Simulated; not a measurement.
# MgAu: phonons at three volumes

MgAu (space group Pm3̄m, No. 221); a = 3.257 Å. Phonons computed with PBEsol in the unnamed code at this volume V and at 0.97 and 1.03 V.

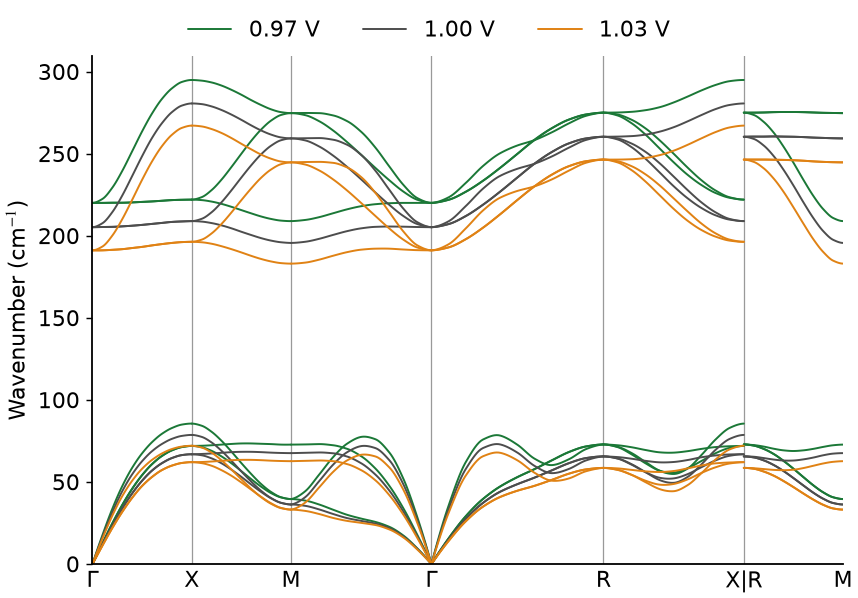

From 97 to 103 % of the volume the highest frequency goes from 295 cm⁻¹ to 267 cm⁻¹. Every branch softens as the crystal expands.

Measured cost of this study's runs, whether or not they are used above (unnamed code, PBEsol, MgAu, 2 atoms, cutoff 420 eV), all on 4 threads of Arm Neoverse V1, shared host:

| run | k-mesh | q-mesh | runs | wall time |
| --- | --- | --- | --- | --- |
| SCF | 6×6×6 | – | 1 | 0.48 s |
| cell relaxation | 14×14×14 | – | 1 | 4.9 s |
| cell relaxation | 16×16×16 | – | 1 | 6.2 s |
| DFPT phonons | 16×16×16 | – | 1 | 18 s |
| DFPT phonons | 16×16×16 | 4×4×4 | 3 | 9.2 to 9.5 min each |
| SCF | 16×16×16 | – | 2 | 1.6 to 1.7 s each |
